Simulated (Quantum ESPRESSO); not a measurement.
# Structure of Zr₅Sb₃

Zr₅Sb₃ in the hexagonal space group P6₃/mcm, with a = 8.350 Å and c = 5.663 Å. The picture shows the structure after relaxing cell and atoms with LDA in Quantum ESPRESSO.

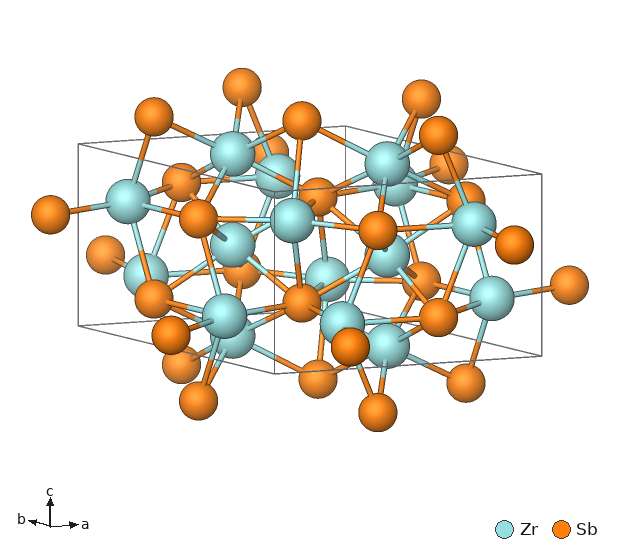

The frame is the conventional cell. Atoms beyond the cell are drawn where they complete the neighbours of those inside.

Of the 10 Zr atoms in the cell, 6 have five Sb neighbours, two at 2.84 Å and three at 3.00–3.04 Å. The other 4 have six Sb neighbours, 2.95 Å away. Each Sb is bound to nine Zr. Taken together, the bonds run through the whole crystal in three dimensions.

The conventional cell holds 2 formula units in 341.9 Å³, which makes a density of 7.98 g/cm³.

The run (Quantum ESPRESSO's pw.x, cell relaxation, LDA, Zr5Sb3, 16 atoms, k-mesh 3×3×4, cutoff 612.3 eV) took 29 min on 4 MPI ranks of Arm Neoverse V2, shared host.

[This study's Quantum ESPRESSO runs used version 7.5.]
